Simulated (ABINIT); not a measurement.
# Electron bands of CdF₂

CdF₂, cubic, space group Fm3̄m (No. 225), with a = 5.388 Å. These bands were calculated in ABINIT with the PBE functional (a plane-wave cutoff of 1279 eV). Dots are the computed points. Zero is the top of the valence band.

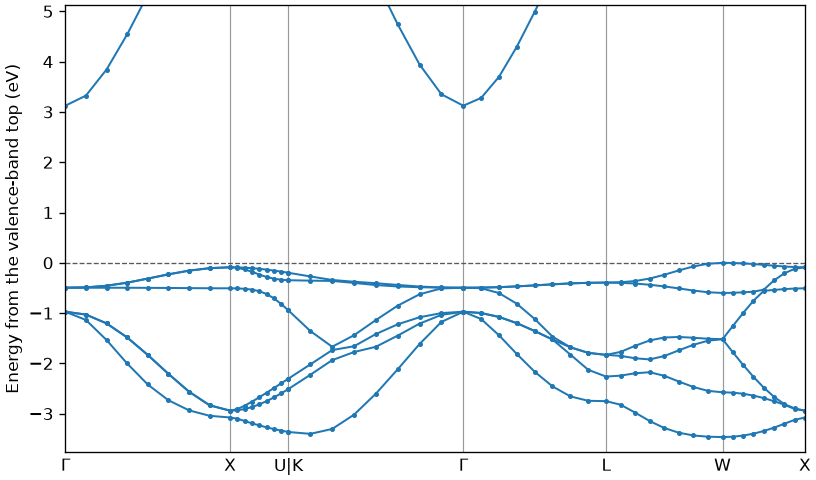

Along this path the valence-band top lies at W and the conduction-band bottom at Γ. The gap between them is 3.12 eV and indirect; the smallest vertical gap is 3.62 eV, at Γ. The top valence bands (6 of them) reach down to −3.5 eV. Gaps from PBE tend to fall short of measured ones, often by a third or more. Spin–orbit coupling isn't included.

Measured cost of this study's runs, whether or not they are used above (ABINIT, PBE, CdF2, 3 atoms, cutoff 47 Ha), all on 8 MPI ranks of AMD EPYC 9R45 (Zen 5), shared host:

| run | k-mesh | wall time |
| --- | --- | --- |
| SCF | 6×6×6 | 6.5 s |
| bands | – | 8.6 s |

Each time is that of one step. Some steps read the files of earlier runs, which need not all be listed here.
